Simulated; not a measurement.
## Predicting a coupling of EuCd from a short series in isotropic strain

One exchange coupling of EuCd was computed for several values of isotropic strain. Fit a simple law to all rows but one, and predict the row left out.

Program: an electronic-structure code. Level of theory: PBEsol with U = 6 eV on Eu f; plane-wave spin-polarised DFT, collinear, default PAW files, exchange couplings from one run's states. Results are calculated unless marked as measured.

## Step 1: Set-up

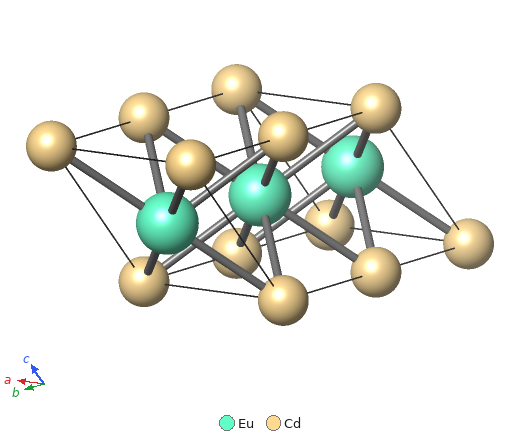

The starting structure, seen from a free direction (europium green, cadmium orange). Some periodic images of atoms are drawn too.

As a file:

```cif
data_structure
_symmetry_space_group_name_H-M 'P 1'
_symmetry_Int_Tables_number 1
_cell_length_a 3.9169
_cell_length_b 7.8337
_cell_length_c 5.5393
_cell_angle_alpha 45.000
_cell_angle_beta 90.000
_cell_angle_gamma 90.000
_cell_volume 120.18
loop_
_atom_site_label
_atom_site_type_symbol
_atom_site_fract_x
_atom_site_fract_y
_atom_site_fract_z
_atom_site_occupancy
Eu1 Eu 0.50000 0.00000 0.50000 1
Eu2 Eu 0.50000 0.50000 0.50000 1
Cd3 Cd 0.00000 0.00000 0.00000 1
Cd4 Cd 0.00000 0.50000 0.00000 1
```

## Step 2: The reference run

Contents of input.yaml:

```yaml
crystal:
  lattice:
    - [3.91685441, 0.0, 0.0]
    - [0.0, 7.83370882, 0.0]
    - [0.0, 3.91685441, 3.91685441]
  atoms:
    - { symbol: Eu, position: [0.5, 0.0, 0.5], spin: 7.0 }
    - { symbol: Eu, position: [0.5, 0.5, 0.5], spin: -7.0 }
    - { symbol: Cd, position: [0.0, 0.0, 0.0] }
    - { symbol: Cd, position: [0.0, 0.5, 0.0] }
magnetization:
  spin_polarized: true
kpoints:
  mp_grid: { grid: [10, 5, 10] }
  band_path:
    path:
      - [0.0, 0.0, 0.0]
      - [0.0, -0.5, 0.0]
      - [0.0, -1.0, -0.5]
      - [0.0, 0.0, 0.0]
      - [-0.5, 0.0, 0.0]
      - [-0.5, -0.5, 0.0]
      - [-0.5, -1.0, -0.5]
    npoints: 11
hamiltonian:
  xc: pbesol
  hubbard:
    sites: [{ species: Eu, l: f, u_eff: 6.0 }]
    projectors: ortho-atomic
scf:
  occupations: { method: fermi_dirac, width: 0.1 }
  lower_state_search: "off"
output:
  write_bands: true
  eigenstates:
    nscf_kmesh: { grid: [10, 5, 10] }
    top_band: c111
    exchange_couplings: { magnetic: [{ species: Eu }] }
checkpoint:
  read: ground.run
```

Launch:

```sh
$ dft run input.yaml --threads 4 --pin off --max-ram 8192MiB --backend cpu --events-out ev --progress --plain --runs-dir out
```

Numbers of over 12 decimals in the logs are rounded to 6 here.

The program printed:

```text
Engine: dft, x86_64-unknown-linux-gnu
Pseudopotentials: kind: paw
Pseudopotential: Eu, paw, valence charge 17, recommended cutoff 420 eV (normal), Eu.paw
Pseudopotential: Cd, paw, valence charge 20, recommended cutoff 420 eV (normal), Cd.paw
Functional definition: PBEsol
  exchange = pbesol_x
  correlation = pbesol_c
Crystal: 4 atoms, lattice volume = 120.183 Å³
Basis set: ecut = 420 eV, 2369 PW (Γ)
[...]
k-point 1 ↑: bands = [... 33 lower, 9.2270, 9.2348, 10.9325, 11.7508, 12.1727, 12.2773, 12.9812, 14.6819, ... 12 higher]
  k-point 2 ↑: bands = [... 33 lower, 9.2344, 9.2428, 10.0849, 11.6945, 12.1351, 12.3656, 13.2480, 14.2023, ... 12 higher]
  k-point 71 ↓: bands = [... 33 lower, 9.2502, 9.2526, 10.2712, 10.4512, 11.2511, 11.8424, 13.5260, 13.7294, ... 12 higher]
Occupation matrices written to <dir>
[key lines of the parts left out:]
SCF converged after 2 iterations
Magnetization: -0.0000 μB (37.0000 up, 37.0000 down)
Free energy (F): -33697.869621 eV
Fermi energy:    11.270059 eV
```

The job ended after 4.1 min (4 threads of Intel Xeon 6975P-C (Granite Rapids), shared host; peak memory 3.2 GiB).

The state is antiferromagnetic, the couplings are taken by the formula for constrained moments, and E = −Σ J_ij e_i·e_j over ordered pairs of unit vectors. The series follows the Eu–Eu pairs at 6.78 Å that are the strongest in this run. The other runs scale the cell and the atoms with it by 1 + ε, without relaxing, and converge the same order anew.

## Step 3: The series

| strain ε (%) | J (meV) | mean-field temperature (K) | largest moment (μB) | cheapest rotation on the mesh | gap |
| --- | --- | --- | --- | --- | --- |
| -4 | 1.015 | 126 | 6.98 | negative | none |
| -2 | ? | ? | ? | ? | ? |
| 0 | 0.7905 | 90.6 | 7.01 | negative | none |
| +2 | 0.706 | 79.6 | 7.02 | negative | none |
| +4 | 0.6341 | 71.1 | 7.03 | negative | none |

The cheapest rotation is the lowest energy of a small turn of the moments; a negative one marks a state that is not the lowest by its couplings. Wanted: J at strain ε = -2 %.

## Step 4: The fit

J is a net of several terms, and no law is assured; as a first guess try a power of the distance, |J| ∝ d^(−n), a straight line of ln|J| against ln(1 + ε): ln|J| = a + b ln(1 + ε), with n = −b.

| x = ln(1 + ε) | y = ln\|J\| | x − x̄ | y − ȳ | fit |
| --- | --- | --- | --- | --- |
| -0.04082 | 0.01489 | -0.0454 | 0.271 | 0.01143 |
| 0 | -0.2351 | -0.00455 | 0.0209 | -0.2292 |
| 0.01980 | -0.3481 | 0.0153 | -0.0922 | -0.3459 |
| 0.03922 | -0.4555 | 0.0347 | -0.200 | -0.4603 |

With x̄ = 0.004550 and ȳ = -0.2560, least squares gives b = Σ(x − x̄)(y − ȳ)/Σ(x − x̄)² = -5.893 and a = ȳ − b x̄ = -0.2292. At x = -0.02020 the line gives y = -0.1101, so J = 0.896 meV.

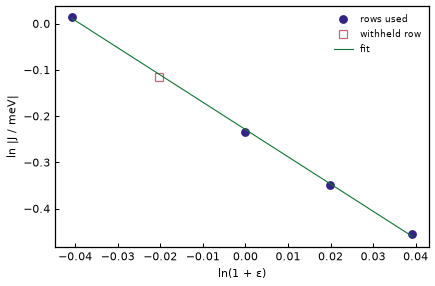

The straight-line fit, with the withheld run beside it.

## Step 5: What came out

```
J predicted by the fit                     : 0.896 meV
J of the withheld run                      : 0.891 meV
mean-field temperature of the withheld run : 105 K
largest moment of the withheld run         : 6.99 μB
its cheapest rotation and gap              : negative, none
```

What this shows: The fit predicts 0.896 meV, and the withheld run gave 0.891 meV: a miss of under 1 %. The line holds the rows used within 1 % of J. The mean exponent is n = 5.9; between neighbouring rows it runs from 5.5 to 6.1. In 5 of the 5 runs the program gave no Tyablikov temperature (state not lowest). In every row the state is not the lowest by its own couplings, so another order may lie lower. Where the cheapest rotation is negative the state is not the lowest by its own couplings, or nearly so, and the mean-field temperature can be that of another order; the fit is made on J alone.

What this leaves open: Leaving out the upper third of the empty bands moves the rigid couplings by up to 6.2 % in these runs, a measure of how firm the rows are. Computed site moments are counted inside spheres whose size follows the cell. Atoms were strained with the cell and not relaxed. Couplings of f moments are uncertain: rigid ones can be several times the constrained ones, and both can miss. Temperatures are mean-field values for classical spins, which lie above the model's own transition. Against total energies, these couplings put the other orders at 14 meV («antiferro q=(0,0,1/2) +−», self-consistent 15), 13 meV («ferro +», self-consistent 18) and 20 meV («antiferro q=(1/2,1/2,1/2) +−», self-consistent 21) a magnetic atom above «antiferro q=(0,1/2,1/2) +−» (free energies at a smearing of 0.1 eV; pairs out to 11.1 Å, the last 1 Å of which moves the sums by up to 1.0e-4 meV; q in fractions of the reciprocal vectors of the smallest cell). The cell is a computed entry of a database, at its computed volume; whether it is the phase that this substance takes at low temperature was not checked, so the results belong to this structure alone. The program's own search for lower states was off in the run that this rests on. The 4f shell is half filled, so it carries no orbital moment to first order.

[Logs and program files are shortened in this print: banners, set-up blocks, solver, clock and traceback lines can be left out without a mark of their own.]

[Logs are printed without paths, hosts, clocks, repeated set-up lines and the standing remarks that a program may print on its own settings, such as how far it seeks lower states.]

[Hosts, paths, dates, database ids (printed as entryN), source tags and the programs' standing remarks are cut or masked in the printed files.]

[Where a cell is said to come from a database of computed structures, the database is the Materials Project.]
